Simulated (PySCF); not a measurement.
**PBE/6-31G(d) (spherical functions) run of C4H8 (SMILES C=C(C)C)**

What is the energy change on altering one bond length of C4H8 at PBE/6-31G* (spherical functions)? Input form: a Python script.

Program for the calculation: PySCF 2.14.0.

1 further run of the same task is left out (set aside as unsound or not needed).

**Experimental background.**

NIST CCCBDB quotes, for the gas: dipole moment 0.5 D.

The runs below are set against these values where they give the same quantity.

### Step 1. Starting point

C4H8: 12 atoms, total charge 0, spin state singlet. SMILES: `C=C(C)C`. The coordinates come from a PBE0-D4/def2-TZVP relaxation.

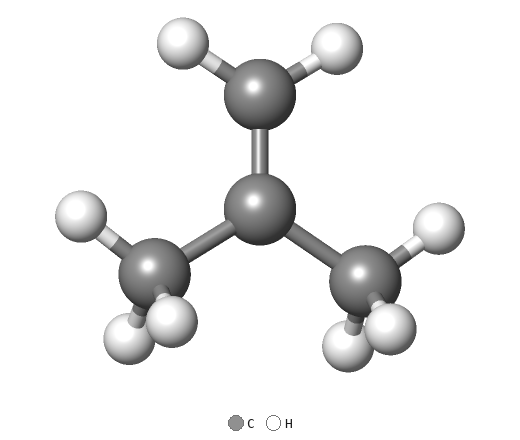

The structure, seen from a chosen angle (carbon grey, hydrogen white).

### Step 2. A single-point energy at PBE/6-31G(d) (spherical functions)

calc.py reads:

```python
from pyscf import gto, dft

mol = gto.M(
    atom='''
C     -0.574120     1.411480    -0.250890
C     -0.080110     0.196690    -0.034980
C      0.052960    -0.375770     1.340390
C      0.379100    -0.686080    -1.151630
H     -0.665480     1.815140    -1.253360
H     -0.904100     2.041770     0.567700
H     -0.516670    -1.306910     1.430310
H     -0.299190     0.318290     2.104310
H      1.096630    -0.627710     1.556930
H     -0.178340    -1.628870    -1.155760
H      0.254300    -0.208180    -2.123920
H      1.435040    -0.949860    -1.029100
''',
    max_memory=1860,
    verbose=3,
    basis='6-31g*',
    charge=0,
)

mf = dft.RKS(mol)
mf.xc = 'pbe'
mf.conv_tol = 1e-10
mf.grids.level = 5
mf.kernel()
if not mf.converged:
    mf = mf.newton().run(mf.mo_coeff, mf.mo_occ)

etot = mf.e_tot
print(f'total energy: {etot:.8f} hartree')
```

Run with:

```console
$ OMP_NUM_THREADS=1 python calc.py
```

The log of the run:

```text
converged SCF energy = -156.987028928891
total energy: -156.98702893 hartree
```

Run time: 18 s. Hardware: 1 thread of Arm Neoverse V1, shared host; peak memory 0.36 GiB.

### Step 3. The distorted shape at the same level

input.xyz reads:

```xyz
12
C4H8
C     -0.711887     1.676319     0.084115
C     -0.217877     0.461529     0.300025
C     -0.084807    -0.110931     1.675395
C      0.379100    -0.686080    -1.151630
H     -0.803247     2.079979    -0.918355
H     -1.041867     2.306609     0.902705
H     -0.654437    -1.042071     1.765315
H     -0.436957     0.583129     2.439315
H      0.958863    -0.362871     1.891935
H     -0.178340    -1.628870    -1.155760
H      0.254300    -0.208180    -2.123920
H      1.435040    -0.949860    -1.029100
```

calc.py reads:

```python
from pyscf import gto, dft

molecule = gto.Mole()
molecule.atom = 'input.xyz'
molecule.verbose = 3
molecule.max_memory = 1860
molecule.charge = 0
molecule.spin = 0
molecule.basis = '6-31g*'
molecule.build()

mf = dft.RKS(molecule)
mf.xc = 'pbe'
mf.grids.level = 5
mf.conv_tol = 1e-10
mf.kernel()
if not mf.converged:
    mf = mf.newton().run(mf.mo_coeff, mf.mo_occ)

e_tot = mf.e_tot
print('Final energy', e_tot)
```

Run with:

```console
$ OMP_NUM_THREADS=1 python calc.py
```

The log of the run:

```text
converged SCF energy = -156.937897310155
Final energy -156.93789731015477
```

Run time: 19 s. Hardware: 1 thread of Arm Neoverse V1, shared host; peak memory 0.36 GiB.

### Step 4. Summary of results

Level: PBE/6-31G* (spherical functions).

| quantity | value |
| --- | --- |
| first shape: total energy | -156.98703 Eh |
| first shape: dipole moment | 0.55 D |
| first shape: HOMO energy | -5.60 eV |
| first shape: LUMO energy | 0.06 eV |
| first shape: HOMO–LUMO gap | 5.66 eV |
| distorted shape: total energy | -156.93790 Eh |
| distorted shape: dipole moment | 0.47 D |
| distorted shape: HOMO energy | -5.78 eV |
| distorted shape: LUMO energy | 0.06 eV |
| distorted shape: HOMO–LUMO gap | 5.84 eV |
| energy change with the C2–C4 bond stretched from 1.496 to 1.944 Å | 1.337 eV |

With the C2–C4 bond stretched from 1.496 to 1.944 Å the energy rises by 1.34 eV (31 kcal/mol). The first shape isn't relaxed at this level, so the change isn't measured from a minimum. Experiment gives 0.50 D for the dipole moment (NIST CCCBDB), so the computed value is 0.05 D (10 %) too high. Mulliken charges (distorted shape) run from -0.56 on C4 to +0.20 on C2; they depend strongly on the basis.
